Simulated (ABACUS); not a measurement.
## KF: band-structure run

System: KF (Fm-3m, 2 atoms in the cell).
Method: Kohn-Sham DFT of a periodic cell, PBEsol, GBRV ultrasoft 1.5 PBEsol, no spin polarisation (ABACUS 3.10.1).

The structure derives from an entry of the Crystallography Open Database. It belongs to a series of runs on one base structure; here: bands on the converged density.

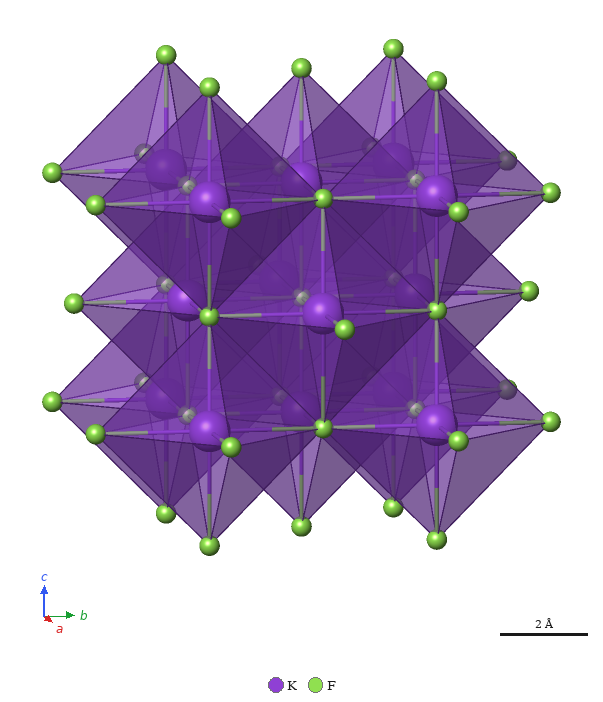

The input geometry (polyhedral view of the cell 4 times as large as that of the calculation, set on its symmetry axes, seen slightly off an axis; polyhedra are completed across the faces of the cell).

**Summary**

| quantity | value |
| --- | --- |
| outcome | converged |
| space group (tolerance 0.01 Å) | Fm-3m (225) |
| electrons treated | 16 |
| Fermi energy of the self-consistent step | 3.692 eV |
| gap on the band path | 6.04 eV |
| hardware | 4 threads of Intel Xeon (Granite Rapids), 16 GiB of memory available, shared host |
| wall time | 6.1 s (CPU time 24 s) |
| peak memory | 0.6 GiB |

**Input file**
```
INPUT_PARAMETERS
suffix              KF
calculation         nscf
basis_type          pw
pseudo_dir          ./
symmetry            -1
dft_functional      pbesol
ecutwfc             40.0
pseudo_rcut         10
nspin               1
nbands              18
ks_solver           dav
smearing_method     fd
smearing_sigma      0.00367493
scf_thr             1e-08
scf_nmax            100
mixing_type         broyden
mixing_beta         0.7
ecutrho             320.0
init_chg            file
pw_diag_thr         1e-07
out_band            1
kpar                4
```

**File STRU**
```
ATOMIC_SPECIES
K 39.0983 k_pbesol_v1.4.uspp.F.UPF
F 18.9984 f_pbesol_v1.4.uspp.F.UPF

LATTICE_CONSTANT
1.8897261246

LATTICE_VECTORS
0.0000000000 2.6718500000 2.6718500000
2.6718500000 0.0000000000 2.6718500000
2.6718500000 2.6718500000 0.0000000000

ATOMIC_POSITIONS
Direct

K
0.0
1
0.0000000000 0.0000000000 0.0000000000 1 1 1

F
0.0
1
0.5000000000 0.5000000000 0.5000000000 1 1 1
```

**File KPT**
```
K_POINTS
12
Line
0.00000000 0.00000000 0.00000000 10 // G
0.50000000 0.00000000 0.50000000 10 // X
0.50000000 0.25000000 0.75000000 10 // W
0.37500000 0.37500000 0.75000000 10 // K
0.00000000 0.00000000 0.00000000 10 // G
0.50000000 0.50000000 0.50000000 10 // L
0.62500000 0.25000000 0.62500000 10 // U
0.50000000 0.25000000 0.75000000 10 // W
0.50000000 0.50000000 0.50000000 10 // L
0.37500000 0.37500000 0.75000000 1 // K
0.62500000 0.25000000 0.62500000 10 // U
0.50000000 0.00000000 0.50000000 1 // X
```

Launched with:
```bash
OMP_NUM_THREADS=1 mpirun -np 4 abacus > log
```

**Log**
```
ABACUS v3.10.1

               Atomic-orbital Based Ab-initio Computation at UStc

 ------------------------------------------------------------------------------------

 READING GENERAL INFORMATION
                           global_out_dir = OUT.KF/
                           global_in_card = INPUT
                               pseudo_dir = ./
                              orbital_dir =
                                    DSIZE = 4
                                    GSIZE = 1

 READING UNITCELL INFORMATION
                                    ntype = 2
                  lattice constant (Bohr) = 1.88973
              lattice constant (Angstrom) = 1

 READING ATOM TYPE 1
                               atom label = K
                      L=0, number of zeta = 1
                      L=1, number of zeta = 1
                      L=2, number of zeta = 1
             number of atom for this type = 1

 READING ATOM TYPE 2
                               atom label = F
                      L=0, number of zeta = 1
                      L=1, number of zeta = 1
                      L=2, number of zeta = 1
             number of atom for this type = 1

                        TOTAL ATOM NUMBER = 2
DIRECT COORDINATES
    atom                   x                   y                   z     mag                  vx                  vy                  vz
taud_K1            0.0000000000        0.0000000000        0.0000000000  0.0000        0.0000000000        0.0000000000        0.0000000000
taud_F1            0.5000000000        0.5000000000        0.5000000000  0.0000        0.0000000000        0.0000000000        0.0000000000

                          Volume (Bohr^3) = 257.432
                             Volume (A^3) = 38.1475

 Lattice vectors: (Cartesian coordinate: in unit of a_0)
                   +0            +2.67185            +2.67185
             +2.67185                  +0            +2.67185
             +2.67185            +2.67185                  +0
 Reciprocal vectors: (Cartesian coordinate: in unit of 2 pi/a_0)
            -0.187136           +0.187136           +0.187136
            +0.187136           -0.187136           +0.187136
            +0.187136           +0.187136           -0.187136
 The esolver type has been set to : ksdft_pw

                PAO radial cut off (Bohr) = 10

 Read in pseudopotential file is k_pbesol_v1.4.uspp.F.UPF
                     pseudopotential type = US
          exchange-correlation functional = PBEsol
                 nonlocal core correction = 1
                        valence electrons = 9
                                     lmax = 2
                           number of zeta = 4
                     number of projectors = 6
                           L of projector = 0
                           L of projector = 0
                           L of projector = 1
                           L of projector = 1
                           L of projector = 2
                           L of projector = 2
 XC functional updated to : pbesol
          exchange-correlation functional = PBESOL
                PAO radial cut off (Bohr) = 10

 Read in pseudopotential file is f_pbesol_v1.4.uspp.F.UPF
                     pseudopotential type = US
          exchange-correlation functional = PBEsol
                 nonlocal core correction = 0
                        valence electrons = 7
                                     lmax = 1
                           number of zeta = 2
                     number of projectors = 4
                           L of projector = 0
                           L of projector = 0
                           L of projector = 1
                           L of projector = 1
 XC functional updated to : pbesol
          exchange-correlation functional = PBESOL
     initial pseudo atomic orbital number = 12

 SETUP THE ELECTRONS NUMBER
             electron number of element K = 9
       total electron number of element K = 9
             electron number of element F = 7
       total electron number of element F = 7
            AUTOSET number of electrons:  = 16
                           occupied bands = 8
                                   NBANDS = 18
                                   NLOCAL = 18

%%%%%%%%%%%%%%%%%%%%%%%%%%%%%%%%%%%%%%%%%%%%%%%%%%%%%%%%%%%%%%%%%%%%%%%%%%%%%%%%%%%%%%%%%%%%%%%%%%%%%%%%%%
 Warning: the number of valence electrons in pseudopotential > 1 for K: [Ar] 4s1
 Pseudopotentials with additional electrons can yield (more) accurate outcomes, but may be less efficient.
 If you're confident that your chosen pseudopotential is appropriate, you can safely ignore this warning.
%%%%%%%%%%%%%%%%%%%%%%%%%%%%%%%%%%%%%%%%%%%%%%%%%%%%%%%%%%%%%%%%%%%%%%%%%%%%%%%%%%%%%%%%%%%%%%%%%%%%%%%%%%

 SETUP THE PLANE WAVE BASIS
 energy cutoff for charge/potential (unit:Ry) = 160
            fft grid for charge/potential = [ 30, 30, 30 ]
                        fft grid division = [ 1, 1, 1 ]
        big fft grid for charge/potential = [ 45, 45, 45 ]
                                     nbxx = 91125
                                     nrxx = 27000

 SETUP PLANE WAVES FOR CHARGE/POTENTIAL
                    number of plane waves = 8801
                         number of sticks = 559

 PARALLEL PW FOR CHARGE/POTENTIAL
     PROC   COLUMNS(POT)             PW
        1            559           8801
 --------------- sum -------------------
        1            559           8801
                            number of |g| = 140
                                  max |g| = 14.3932
                                  min |g| = 0

 energy cutoff for dense charge/potential (unit:Ry) = 320
      fft grid for dense charge/potential = [ 45, 45, 45 ]
                                     nrxx = 91125

 SETUP PLANE WAVES FOR dense CHARGE/POTENTIAL
                    number of plane waves = 24933
                         number of sticks = 1135

 PARALLEL PW FOR dense CHARGE/POTENTIAL
     PROC   COLUMNS(POT)             PW
        1           1135          24933
 --------------- sum -------------------
        1           1135          24933
                            number of |g| = 278
                                  max |g| = 28.8565
                                  min |g| = 0

----------- Double Check Mixing Parameters Begin ------------
mixing_type: broyden
mixing_beta: 0.7
mixing_gg0: 1
mixing_gg0_min: 0.1
mixing_ndim: 8
----------- Double Check Mixing Parameters End ------------

 SETUP K-POINTS
                                    nspin = 1
                                   nkstot = 102
K-POINTS DIRECT COORDINATES
 KPOINTS    DIRECT_X    DIRECT_Y    DIRECT_Z  WEIGHT
       1  0.00000000  0.00000000  0.00000000  1.0000
       2  0.05000000  0.00000000  0.05000000  1.0000
       3  0.10000000  0.00000000  0.10000000  1.0000
       4  0.15000000  0.00000000  0.15000000  1.0000
       5  0.20000000  0.00000000  0.20000000  1.0000
       6  0.25000000  0.00000000  0.25000000  1.0000
       7  0.30000000  0.00000000  0.30000000  1.0000
       8  0.35000000  0.00000000  0.35000000  1.0000
       9  0.40000000  0.00000000  0.40000000  1.0000
      10  0.45000000  0.00000000  0.45000000  1.0000
      11  0.50000000  0.00000000  0.50000000  1.0000
      12  0.50000000  0.02500000  0.52500000  1.0000
      13  0.50000000  0.05000000  0.55000000  1.0000
      14  0.50000000  0.07500000  0.57500000  1.0000
      15  0.50000000  0.10000000  0.60000000  1.0000
      16  0.50000000  0.12500000  0.62500000  1.0000
      17  0.50000000  0.15000000  0.65000000  1.0000
      18  0.50000000  0.17500000  0.67500000  1.0000
      19  0.50000000  0.20000000  0.70000000  1.0000
      20  0.50000000  0.22500000  0.72500000  1.0000
      21  0.50000000  0.25000000  0.75000000  1.0000
      22  0.48750000  0.26250000  0.75000000  1.0000
      23  0.47500000  0.27500000  0.75000000  1.0000
      24  0.46250000  0.28750000  0.75000000  1.0000
      25  0.45000000  0.30000000  0.75000000  1.0000
      26  0.43750000  0.31250000  0.75000000  1.0000
      27  0.42500000  0.32500000  0.75000000  1.0000
      28  0.41250000  0.33750000  0.75000000  1.0000
      29  0.40000000  0.35000000  0.75000000  1.0000
      30  0.38750000  0.36250000  0.75000000  1.0000
[... 72 further k points ...]

           k-point number in this process = 26
       minimum distributed K point number = 25

[... K-POINTS CARTESIAN COORDINATES: 26 rows ...]

[... K-POINTS DIRECT COORDINATES: 26 rows ...]

 SETUP PLANE WAVES FOR WAVE FUNCTIONS
     energy cutoff for wavefunc (unit:Ry) = 40
              fft grid for wave functions = [ 30, 30, 30 ]
                    number of plane waves = 1459
                         number of sticks = 163

 PARALLEL PW FOR WAVE FUNCTIONS
     PROC   COLUMNS(POT)             PW
        1            163           1459
 --------------- sum -------------------
        1            163           1459

 SETUP NONLOCAL PSEUDOPOTENTIALS IN PLANE WAVE BASIS
 K non-local projectors:
 projector 1 L=0
 projector 2 L=0
 projector 3 L=1
 projector 4 L=1
 projector 5 L=2
 projector 6 L=2
 F non-local projectors:
 projector 1 L=0
 projector 2 L=0
 projector 3 L=1
 projector 4 L=1
      TOTAL NUMBER OF NONLOCAL PROJECTORS = 26

 Init Non-Local PseudoPotential table :
 Init Non-Local-Pseudopotential done.

                                     npwx = 1124

 Make real space PAO into reciprocal space.
       max mesh points in Pseudopotential = 731
     dq(describe PAO in reciprocal space) = 0.01
                                    max q = 763

 number of pseudo atomic orbitals for K is 4
WARNING: norm of atomic wavefunction # 3 of atomic type K is 0.996327, renormalized
WARNING: norm of atomic wavefunction # 4 of atomic type K is 0.968439, renormalized

 number of pseudo atomic orbitals for F is 2

 -------------------------------------------
 NONSELF-CONSISTENT
 -------------------------------------------
                                 init_chg = file
 try to read charge from file
 Read in the charge density: OUT.KF//KF-CHARGE-DENSITY.restart

 PW ALGORITHM --------------- ION=   1  ELEC=   1--------------------------------
 k(1/102) Iter steps (avg)=19 threshold=1e-07
 k(2/102) Iter steps (avg)=20 threshold=1e-07
 k(3/102) Iter steps (avg)=16 threshold=1e-07
 k(4/102) Iter steps (avg)=19 threshold=1e-07
 k(5/102) Iter steps (avg)=12 threshold=1e-07
 k(6/102) Iter steps (avg)=13 threshold=1e-07
 k(7/102) Iter steps (avg)=13 threshold=1e-07
 k(8/102) Iter steps (avg)=13 threshold=1e-07
 k(9/102) Iter steps (avg)=15 threshold=1e-07
 k(10/102) Iter steps (avg)=13 threshold=1e-07
 k(11/102) Iter steps (avg)=14 threshold=1e-07
 k(12/102) Iter steps (avg)=14 threshold=1e-07
 k(13/102) Iter steps (avg)=14 threshold=1e-07
 k(14/102) Iter steps (avg)=15 threshold=1e-07
 k(15/102) Iter steps (avg)=14 threshold=1e-07
 k(16/102) Iter steps (avg)=13 threshold=1e-07
 k(17/102) Iter steps (avg)=17 threshold=1e-07
 k(18/102) Iter steps (avg)=16 threshold=1e-07
 k(19/102) Iter steps (avg)=17 threshold=1e-07
 k(20/102) Iter steps (avg)=17 threshold=1e-07
 k(21/102) Iter steps (avg)=12 threshold=1e-07
 k(22/102) Iter steps (avg)=19 threshold=1e-07
 k(23/102) Iter steps (avg)=20 threshold=1e-07
 k(24/102) Iter steps (avg)=18 threshold=1e-07
 k(25/102) Iter steps (avg)=16 threshold=1e-07
 k(26/102) Iter steps (avg)=17 threshold=1e-07
[... levels at 26 k points of this process ...]

 Density error is 0.00000000000
                          Error Threshold = 1.00000000000e-07
----------------------------------------------------------
     Energy           Rydberg                 eV
----------------------------------------------------------
 E_KohnSham     -105.6674760906      -1437.6797681113
 E_KS(sigma->0) -105.6674760906      -1437.6797681113
 E_Harris       -105.6674760906      -1437.6797681113
 E_band         -9.1762892082        -124.8498197268
 E_one_elec     -43.8307228382       -596.3475780587
 E_Hartree      29.0401089325        395.1109520224
 E_xc           -18.2556491469       -248.3808490861
 E_Ewald        -72.6212130380       -988.0622929888
 E_entropy(-TS) 0.0000000000         0.0000000000
 E_descf        0.0000000000         0.0000000000
 E_exx          0.0000000000         0.0000000000
 E_Fermi        0.2693539383         3.6647483395
----------------------------------------------------------

 charge density convergence is achieved
 final etot is -1437.6797681 eV
 EFERMI = 3.6647483395 eV

 STATE ENERGY(eV) AND OCCUPATIONS    NSPIN == 1
 1/26 kpoint (Cartesian) = 0.0000 0.0000 0.0000 (1067 pws)
       1       -24.5599      0.0196078
       2       -17.1229      0.0196078
       3       -7.86278      0.0196078
       4       -7.86278      0.0196078
       5       -7.86278      0.0196078
       6        1.40639      0.0196078
       7        1.40639      0.0196078
       8        1.40639      0.0196078
       9        7.44380    2.93745e-35
      10        12.0541    2.65007e-75
      11        12.0541    2.65007e-75
      12        12.0541    2.65006e-75
      13        13.6937        0.00000
      14        13.6937        0.00000
      15        18.0572        0.00000
      16        25.5917        0.00000
      17        25.5917        0.00000
      18        25.5917        0.00000

 2/26 kpoint (Cartesian) = 0.0000 0.018714 0.0000 (1087 pws)
       1       -24.5568      0.0196078
       2       -17.1257      0.0196078
       3       -7.86860      0.0196078
       4       -7.86860      0.0196078
       5       -7.86574      0.0196078
       6        1.35697      0.0196078
       7        1.40296      0.0196078
       8        1.40296      0.0196078
       9        7.53983    4.30432e-36
      10        11.9485    2.19283e-74
      11        12.1201    7.07714e-76
      12        12.1201    7.07712e-76
      13        13.7189        0.00000
      14        13.7271        0.00000
      15        18.2310        0.00000
      16        25.1248        0.00000
      17        25.1248        0.00000
      18        25.5255        0.00000

 3/26 kpoint (Cartesian) = 0.0000 0.037427 0.0000 (1098 pws)
       1       -24.5477      0.0196078
       2       -17.1334      0.0196078
       3       -7.88470      0.0196078
       4       -7.88470      0.0196078
       5       -7.87391      0.0196078
       6        1.23171      0.0196078
       7        1.39374      0.0196078
       8        1.39374      0.0196078
       9        7.80978    1.94587e-38
      10        11.6688    5.88787e-72
      11        12.3145    1.45020e-77
      12        12.3145    1.45019e-77
      13        13.7934        0.00000
      14        13.8137        0.00000
      15        18.7094        0.00000
      16        24.2843        0.00000
      17        24.2843        0.00000
      18        25.3440        0.00000

 4/26 kpoint (Cartesian) = 0.0000 0.056141 0.0000 (1106 pws)
       1       -24.5338      0.0196078
       2       -17.1433      0.0196078
       3       -7.90884      0.0196078
       4       -7.90884      0.0196078
       5       -7.89862      0.0196078
       6        1.08263      0.0196078
       7        1.38121      0.0196078
       8        1.38121      0.0196078
       9        8.21230    6.20738e-42
      10        11.2929    1.08362e-68
      11        12.6246    2.93599e-80
      12        12.6246    2.93599e-80
      13        13.9125        0.00000
      14        13.9134        0.00000
      15        19.3959        0.00000
      16        23.3487        0.00000
      17        23.3487        0.00000
      18        24.3305        0.00000

 5/26 kpoint (Cartesian) = 0.0000 0.074855 0.0000 (1102 pws)
       1       -24.5166      0.0196078
       2       -17.1523      0.0196078
       3       -7.94761      0.0196078
       4       -7.93921      0.0196078
       5       -7.93921      0.0196078
       6       0.963602      0.0196078
       7        1.36857      0.0196078
       8        1.36857      0.0196078
       9        8.70573    3.21382e-46
      10        10.8897    3.44913e-65
      11        13.0319    8.52363e-84
      12        13.0319    8.52361e-84
      13        13.9699        0.00000
      14        14.0704        0.00000
      15        20.1866        0.00000
      16        22.4161        0.00000
      17        22.4161        0.00000
      18        22.8639        0.00000

 6/26 kpoint (Cartesian) = 0.0000 0.093568 0.0000 (1094 pws)
       1       -24.4978      0.0196078
       2       -17.1578      0.0196078
       3       -8.02619      0.0196078
       4       -7.97267      0.0196078
       5       -7.97267      0.0196078
       6       0.908540      0.0196078
       7        1.35852      0.0196078
       8        1.35852      0.0196078
       9        9.25848    5.08048e-51
      10        10.5050    7.56924e-62
      11        13.5109    5.88265e-88
      12        13.5109    5.88264e-88
      13        13.9397        0.00000
      14        14.2537        0.00000
      15        20.9825        0.00000
      16        21.4516        0.00000
      17        21.5274        0.00000
      18        21.5274        0.00000

[... levels at 20 further k points ...]

 --------------------------------------------
 !FINAL_ETOT_IS -1437.679768111254 eV
 --------------------------------------------

 Output bands in file: OUT.KF/BANDS_1.dat
```
